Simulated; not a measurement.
# Br2H2O2Ti: one molecule under many settings, part 2 of 2

Gaussian basis; the settings change from run to run. The steps go on from the part before.

### 7 PBE0/def2-TZVPP

Options: finite nuclei.

File in.yaml:

```yaml
crystal:
  periodic: [false, false, false]
  atoms:
    - {symbol: O, position_ang: [-0.985761, 0.016388, 1.094845]}
    - {symbol: Ti, position_ang: [0.048441, 0.120553, -0.320902]}
    - {symbol: O, position_ang: [1.511197, -0.830431, -0.050807]}
    - {symbol: Br, position_ang: [-1.126141, -0.706449, -2.187823]}
    - {symbol: Br, position_ang: [0.603257, 2.378534, -0.698654]}
    - {symbol: H, position_ang: [-1.825457, 0.319766, 1.442006]}
    - {symbol: H, position_ang: [1.835665, -1.366362, 0.675735]}
basis:
  gaussian: {orbitals: def2-TZVPP, nuclear_model: gaussian}
hamiltonian: {xc: {name: PBE0}}
```

Run with:

```console
dft run in.yaml --threads 4 --pin off --events-out ev --progress --plain --max-ram 11315MiB
```

Standard output:

```text
Functional definition: PBE0
  name "PBE0"
  cite "Adamo & Barone, J. Chem. Phys. 110, 6158 (1999) doi:10.1063/1.478522"
  cite "Perdew, Burke & Ernzerhof, Phys. Rev. Lett. 77, 3865 (1996) doi:10.1103/PhysRevLett.77.3865"
  parent pbe
  parameter a = 0.25
  parameter kappa = 0.804
  parameter beta = 0.06672455060314922
  exchange = (1 - a)*pbe_x(kappa = kappa, mu = beta*pi^2/3) + a*exact_x
  correlation = pbe_c(beta = beta)
1758 factors; their error is unknown
mean field evaluation 1: about -167305.0961 eV, gradient 8.1e1 eV
mean field evaluation 2: about -167144.5744 eV, gradient 3.4e2 eV
mean field evaluation 4: about -167311.0252 eV, gradient 4.9e1 eV
mean field evaluation 8: about -167315.5664 eV, gradient 3.0e-1 eV
mean field evaluation 16: about -167316.5613 eV, gradient 4.7e-4 eV
mean field -167316.56134219 eV, -6148.7702180868 hartree, gradient 3.4e-5 eV, S^2 0.000000; 0 other end points of the search recorded, 0 dependent functions left out
reference -167316.56137606 eV, -6148.7702193314 hartree; 55, 55 occupied and 195, 195 virtual orbitals, 1758 factors
Total energy: -167316.56137606 eV, -6148.7702193314 hartree
```

Wall time 6 s (4 threads of Arm Neoverse V1, shared host); peak memory 0.86 GiB.

### 8 rPW86-PBE/def2-TZVPD

This run has atoms shaken by 0.03 Å, relativity set to scalar.

File in.yaml:

```yaml
crystal:
  periodic: [false, false, false]
  atoms:
    - {symbol: O, position_ang: [-1.031618, -0.048623, 1.110388]}
    - {symbol: Ti, position_ang: [0.078665, 0.097801, -0.357982]}
    - {symbol: O, position_ang: [1.474549, -0.854067, -0.068520]}
    - {symbol: Br, position_ang: [-1.095319, -0.692816, -2.174528]}
    - {symbol: Br, position_ang: [0.581100, 2.335382, -0.676889]}
    - {symbol: H, position_ang: [-1.753251, 0.317715, 1.422890]}
    - {symbol: H, position_ang: [1.828036, -1.366620, 0.665738]}
basis:
  gaussian: {orbitals: def2-TZVPD}
hamiltonian: {xc: {name: rPW86-PBE}, pseudopotentials: {relativity: scalar}}
output: {forces: true}
```

Launched as before.

Standard output (excerpt; [...] marks lines left out):

```text
Functional definition: rPW86-PBE
  name "rPW86-PBE"
  cite "Murray, Lee & Langreth, J. Chem. Theory Comput. 5, 2754 (2009) doi:10.1021/ct900365q"
  cite "Perdew, Burke & Ernzerhof, Phys. Rev. Lett. 77, 3865 (1996) doi:10.1103/PhysRevLett.77.3865"
  parent pbe
[...]
1736 factors; their error is unknown
[...]
mean field -168860.72847464 eV, -6205.5173135305 hartree, gradient 3.4e-5 eV, S^2 0.000000; 0 other end points of the search recorded, 0 dependent functions left out
[...]
reference -168860.72864148 eV, -6205.5173196617 hartree; 55, 55 occupied and 205, 205 virtual orbitals, 1736 factors
Total energy: -168860.72864148 eV, -6205.5173196617 hartree
Relativity: scalar
Atom 0 at    -1.031618    -0.048623     1.110388 Å, force     6.516558    -2.920761    -3.202322 eV/Å
Atom 1 at     0.078665     0.097801    -0.357982 Å, force    -2.708036     0.964153     1.254742 eV/Å
Atom 2 at     1.474549    -0.854067    -0.068520 Å, force     2.066064    -1.256084     0.232109 eV/Å
Atom 3 at    -1.095319    -0.692816    -2.174528 Å, force    -0.474678    -0.385105    -0.912987 eV/Å
Atom 4 at     0.581100     2.335382    -0.676889 Å, force     0.277683     0.842112    -0.138708 eV/Å
Atom 5 at    -1.753251     0.317715     1.422890 Å, force    -5.895063     2.994596     2.529162 eV/Å
Atom 6 at     1.828036    -1.366620     0.665738 Å, force     0.217472    -0.238910     0.238003 eV/Å
Dipole moment:     0.061833    -0.201354     0.441412 e Å
```

It took 14 s on 4 threads of Arm Neoverse V1, shared host; peak memory 0.58 GiB.

Largest force 7.826 eV/Å, dipole 2.35 D.

### 9 r2SCAN/6-31G*

This run has charge +1, multiplicity 2, restricted open-shell orbitals, D4 dispersion, the search for lower states set to off.

File in.yaml:

```yaml
crystal:
  periodic: [false, false, false]
  atoms:
    - {symbol: O, position_ang: [-0.985761, 0.016388, 1.094845]}
    - {symbol: Ti, position_ang: [0.048441, 0.120553, -0.320902]}
    - {symbol: O, position_ang: [1.511197, -0.830431, -0.050807]}
    - {symbol: Br, position_ang: [-1.126141, -0.706449, -2.187823]}
    - {symbol: Br, position_ang: [0.603257, 2.378534, -0.698654]}
    - {symbol: H, position_ang: [-1.825457, 0.319766, 1.442006]}
    - {symbol: H, position_ang: [1.835665, -1.366362, 0.675735]}
basis:
  gaussian: {orbitals: "6-31G*"}
total_charge: 1
magnetization: {spin_polarized: false, initial_magnetization: 1}
hamiltonian: {xc: {name: r2SCAN}, dispersion: d4}
scf: {lower_state_search: off}
output: {forces: true}
```

Same command.

Standard output (excerpt; [...] marks lines left out):

```text
Functional definition: r2SCAN
  name "r2SCAN"
  cite "Furness, Kaplan, Ning, Perdew & Sun, J. Phys. Chem. Lett. 11, 8208 (2020) doi:10.1021/acs.jpclett.0c02405"
  cite "Furness, Kaplan, Ning, Perdew & Sun, J. Phys. Chem. Lett. 11, 9248 (2020) doi:10.1021/acs.jpclett.0c03077"
  parent r2scan
[...]
1476 factors; their error is unknown
[...]
mean field -167309.43474474 eV, -6148.5083204612 hartree, gradient 2.5e-6 eV, S^2 0.750000; 0 other end points of the search recorded, 0 dependent functions left out
[...]
reference -167309.43478124 eV, -6148.5083218026 hartree; 55, 54 occupied and 85, 86 virtual orbitals, 1476 factors
Total energy: -167309.48332159 eV, -6148.5101056276 hartree
Atom 0 at    -0.985761     0.016388     1.094845 Å, force     1.103913    -0.102041    -1.070332 eV/Å
Atom 1 at     0.048441     0.120553    -0.320902 Å, force     0.358972    -0.995512     1.645813 eV/Å
Atom 2 at     1.511197    -0.830431    -0.050807 Å, force    -0.857792     0.866605    -0.796398 eV/Å
Atom 3 at    -1.126141    -0.706449    -2.187823 Å, force    -0.257121    -0.025883    -0.570936 eV/Å
Atom 4 at     0.603257     2.378534    -0.698654 Å, force     0.065847     0.549701    -0.292516 eV/Å
Atom 5 at    -1.825457     0.319766     1.442006 Å, force    -0.739523     0.206128     0.431865 eV/Å
Atom 6 at     1.835665    -1.366362     0.675735 Å, force     0.325704    -0.498998     0.652504 eV/Å
Dipole moment:    -0.134997    -0.221801     0.613921 e Å
Checks for a lower state left out: stability, starts, cluster_reference, orbital_swaps, neighbouring_geometries, increment
```

It took 8.5 s on 4 threads of Arm Neoverse V1, shared host; peak memory 0.27 GiB.

Largest force 1.957 eV/Å.

### 10 SPW92/aug-cc-pVTZ

This run has unrestricted orbitals, a point charge of 0.50 e beside it, the search for lower states set to light.

Edit in.yaml of step 9 so:

```diff
@@ -11,7 +11,6 @@
 basis:
-  gaussian: {orbitals: "6-31G*"}
-total_charge: 1
-magnetization: {spin_polarized: false, initial_magnetization: 1}
-hamiltonian: {xc: {name: r2SCAN}, dispersion: d4}
-scf: {lower_state_search: off}
+  gaussian: {orbitals: aug-cc-pVTZ, point_charges: [{charge: 0.50, position_ang: [4.768, 0.804, 0.897]}]}
+magnetization: {spin_polarized: true, initial_magnetization: 0}
+hamiltonian: {xc: {name: SPW92}}
+scf: {lower_state_search: light}
 output: {forces: true}
```

Launched as before.

Standard output (excerpt; [...] marks lines left out):

```text
Functional definition: SPW92
  name "SPW92"
  cite "Dirac, Proc. Camb. Phil. Soc. 26, 376 (1930) doi:10.1017/S0305004100016108"
  cite "Slater, Phys. Rev. 81, 385 (1951) doi:10.1103/PhysRev.81.385"
  cite "Perdew & Wang, Phys. Rev. B 45, 13244 (1992) doi:10.1103/PhysRevB.45.13244"
[...]
1975 factors; their error is unknown
[...]
mean field -167068.93124012 eV, -6139.6699796856 hartree, gradient 4.1e-5 eV, S^2 0.000000; 0 other end points of the search recorded, 0 dependent functions left out
[...]
reference -167068.93130311 eV, -6139.6699820002 hartree; 55, 55 occupied and 294, 294 virtual orbitals, 1975 factors
Total energy: -167068.93130311 eV, -6139.6699820002 hartree
Atom 0 at    -0.985761     0.016388     1.094845 Å, force     0.753741    -0.144734    -0.447253 eV/Å
Atom 1 at     0.048441     0.120553    -0.320902 Å, force    -0.621933     0.174373    -0.334524 eV/Å
Atom 2 at     1.511197    -0.830431    -0.050807 Å, force     0.234976     0.299414    -0.338433 eV/Å
Atom 3 at    -1.126141    -0.706449    -2.187823 Å, force     0.245639     0.165380     0.360978 eV/Å
Atom 4 at     0.603257     2.378534    -0.698654 Å, force     0.004162    -0.252163     0.065888 eV/Å
Atom 5 at    -1.825457     0.319766     1.442006 Å, force    -0.639026     0.184840     0.299687 eV/Å
Atom 6 at     1.835665    -1.366362     0.675735 Å, force     0.066955    -0.462312     0.450148 eV/Å
Dipole moment:    -0.337036    -0.257769     0.517670 e Å
```

Run time: 9 s. Hardware: 4 threads of Arm Neoverse V1, shared host; peak memory 0.98 GiB.

Largest force 0.888 eV/Å, dipole 3.21 D, ⟨S²⟩ 0.000.

### 11 All runs side by side

| level | charge | multiplicity | geometry | functions | energy (eV) | time |
| --- | --- | --- | --- | --- | --- | --- |
| r2SCAN50/def2-TZVPD | 0 | 3 | relaxed | 260 | -167333.196 | 3.5 min |
| B2GP-PLYP/def2-TZVPP | 0 | 3 | relaxed | 250 | -168751.641 | 3.7 min |
| PBE-QIDH/cc-pVTZ | -1 | 2 | relaxed | 242 | -167300.249 | 2.2 min |
| BHLYP/cc-pVDZ | 0 | 1 | shaken | 135 | -167336.953 | 6 s |
| PBE-QIDH/aug-cc-pVDZ | 0 | 1 | shaken | 195 | -167282.823 | 90 s |
| PBE0/def2-TZVPP | 0 | 1 | relaxed | 250 | -167316.561 | 6 s |
| rPW86-PBE/def2-TZVPD | 0 | 1 | shaken | 260 | -168860.729 | 14 s |
| r2SCAN/6-31G* | 1 | 2 | relaxed | 140 | -167309.483 | 8.5 s |
| SPW92/aug-cc-pVTZ | 0 | 1 | relaxed, point charge | 349 | -167068.931 | 9 s |

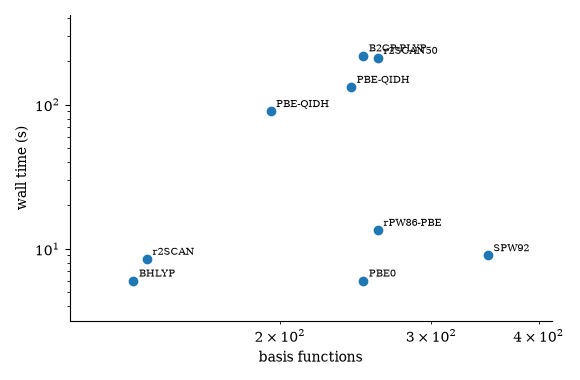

Wall time against the number of basis functions (shared host).

### 12 Results

The summary covers parts 1 to 2.

```
quantity                          value
    runs                              9
quickest             BHLYP/cc-pVDZ, 6 s
 slowest  B2GP-PLYP/def2-TZVPP, 3.7 min
```

**Reading.** The runs differ in state or geometry as well as level, so their energies can't be set against each other. Run time spans a factor of 36, from BHLYP/cc-pVDZ to B2GP-PLYP/def2-TZVPP. The jobs differ in tasks and options as well as level.
